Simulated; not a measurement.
# How the lattice of Rb takes up heat

Rb in the cubic space group Im3̄m, a = 5.568 Å. The phonons behind the curve were computed with PBEsol by density-functional perturbation theory on 4 × 4 × 4 wavevectors (a plane-wave cutoff of 420 eV and 16 × 16 × 16 k-points), at the computed lattice constants.

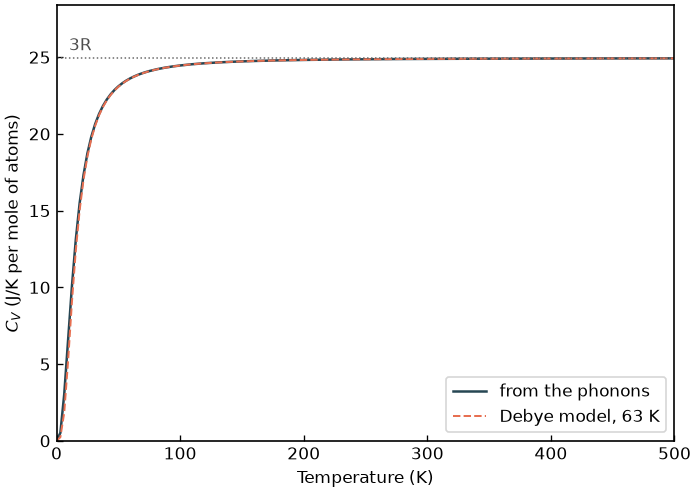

At 300 K the heat capacity is 24.9 J/K per mole of atoms, 100 % of the classical 3R = 24.9. Half of 3R is reached at 15 K and 90 % at 43 K. The highest phonon frequency is 50 cm⁻¹, which corresponds to 72 K: far below that temperature the stiffest modes are hardly excited. The dashed line is a Debye model with 63 K, taken from the second moment of the spectrum. It departs most near 9 K, where it is 1.3 J/K lower than the sum over the computed modes. All of this is harmonic, at constant volume.

Run time: 4.2 min on 4 threads of Arm Neoverse V1, shared host (DFPT phonons, PBEsol, Rb, 1 atom, k-mesh 16×16×16, cutoff 420 eV, q-mesh 4×4×4).
